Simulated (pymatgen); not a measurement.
# X-ray powder lines of MnO₂

Pyrolusite (MnO₂) (space group P4₂/mnm, No. 136), with a = 4.398 Å and c = 2.873 Å. What is shown is a simulation from the crystal structure: Co Kα₁ radiation (1.7890 Å), from 5° to 60°, kinematic theory, B factors of 0.3 to 0.6 Å². Lines under 1 % of the strongest are left out.

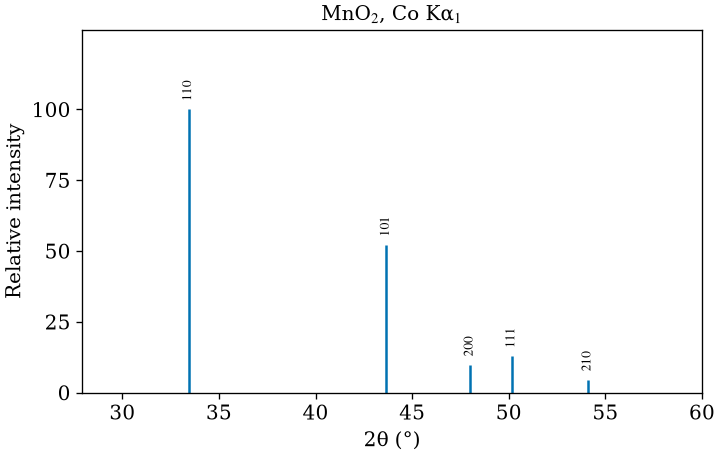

(110) dominates at 2θ = 33.43° (d = 3.110 Å). The next strongest, (101) at 43.66°, reaches 52 % of it.

Cost of the run (pymatgen, X-ray powder pattern, MnO2): 1.2 s of wall time on 1 thread of Arm Neoverse V2, shared host.
